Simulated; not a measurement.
## Tc (Fm-3m, 1 atom in the cell): vibrational entropy S against temperature, fitted and tested on a withheld row

This is not the structure that Tc takes at ambient pressure and room temperature (hexagonal, No. 194); it is a model or a phase of other conditions.

System: Tc (Fm-3m, 1 atom in the cell), 1 Tc in the cell. Cell as run: a = 2.710, b = 2.710, c = 2.710 Å, angles 60.0, 60.0, 60.0°, 1 atoms. From the study “Tc (Fm-3m, 1 atom in the cell): phonons and vibrational spectra”.

Method: DFT PBEsol, scalar-relativistic, plane waves, PAW. Settings shared by all rows: cutoff 500 eV, 20×20×20 k-mesh, 4×4×4 q-mesh, Methfessel-Paxton occupations, smearing width 0.2 eV, PAW set dft. These are harmonic frequencies at zero temperature: anharmonic shifts, linewidths and thermal expansion are left out.

Harmonic thermodynamic functions per atom, from the density of states. Interpolated from a 4×4×4 q mesh.

Results; the value marked ? is withheld:

| temperature (K) | vibrational entropy S (J/mol-atom/K) |
| --- | --- |
| 0 | 0.00 |
| 50 | 2.62 |
| 100 | 11.39 |
| 200 | 25.62 |
| 300 | 35.10 |
| 400 | ? |
| 500 | 47.51 |
| 600 | 52.00 |
| 700 | 55.81 |
| 800 | 59.11 |
| 900 | 62.04 |
| 1000 | 64.65 |

**Question.** What vibrational entropy S should the row at temperature = 400 K hold? Fit a suitable law to the other rows.

**Law.** At high temperature the harmonic entropy is S = 3R [ln(T/θ₀) + 1] + b/T², with kθ₀ the geometric mean of ħω, so S − 3R ln T is a straight line in 1/T² (3R = 24.943 J/(mol K), T in K). Only rows from 300 K up are used. In symbols, S − 3R ln T = c0 + c1 (10⁴/T²), with vibrational entropy S in J/mol-atom/K.

**Fit.** Least squares on 7 rows: the means are 0.0338953 for 10⁴/T² and -107.535 for S − 3R ln T; the sums about the means are Sxx = 0.00758787 and Sxy = 0.0358792. So c1 = Sxy/Sxx = 4.7285 and c0 = -107.535 − c1 × 0.0338953 = -107.696.

| temperature (K) | 10⁴/T² | S − 3R ln T | computed | fit | computed − fit |
| --- | --- | --- | --- | --- | --- |
| 300 | 0.11111 | -107.1717 | 35.10 | 35.101 | -0.001 |
| 500 | 0.04 | -107.5035 | 47.51 | 47.507 | 0.003 |
| 600 | 0.027778 | -107.5612 | 52.00 | 51.997 | 0.003 |
| 700 | 0.020408 | -107.5962 | 55.81 | 55.807 | 0.003 |
| 800 | 0.015625 | -107.6269 | 59.11 | 59.115 | -0.005 |
| 900 | 0.012346 | -107.6349 | 62.04 | 62.037 | 0.003 |
| 1000 | 0.01 | -107.6529 | 64.65 | 64.654 | -0.004 |

The intercept is 3R (1 − ln θ₀), so θ₀ = exp(1 − c0/3R) = 204 K, or 142 cm⁻¹.

**Prediction.** At temperature = 400 K, 10⁴/T² = 0.0625, the fit gives S − 3R ln T = -107.4005, so the law predicts 42.047 J/mol-atom/K. The computed value is 42.05 J/mol-atom/K, within one unit of its last digit of the prediction. The row lies between fitted rows, so this is an interpolation.

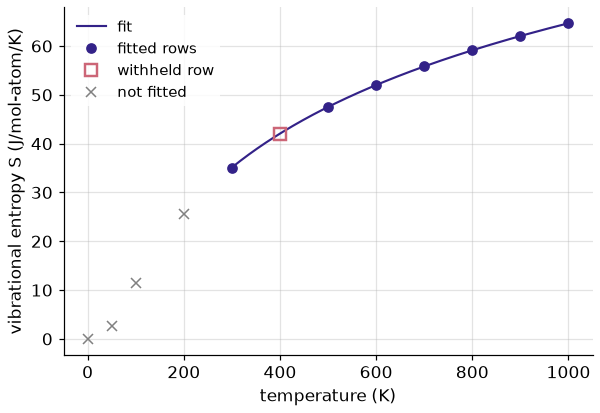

The rows, the fitted law and the withheld row.

Measured cost: 2.4 min on 4 threads of Intel Xeon Platinum 8488C (Sapphire Rapids), shared host (DFPT phonons, PBEsol, Tc, 1 atom, k-mesh 20×20×20, cutoff 500 eV, q-mesh 4×4×4).

[Hosts, paths, dates, database ids (printed as entryN), source tags and the programs' standing remarks are cut or masked in the printed files.]
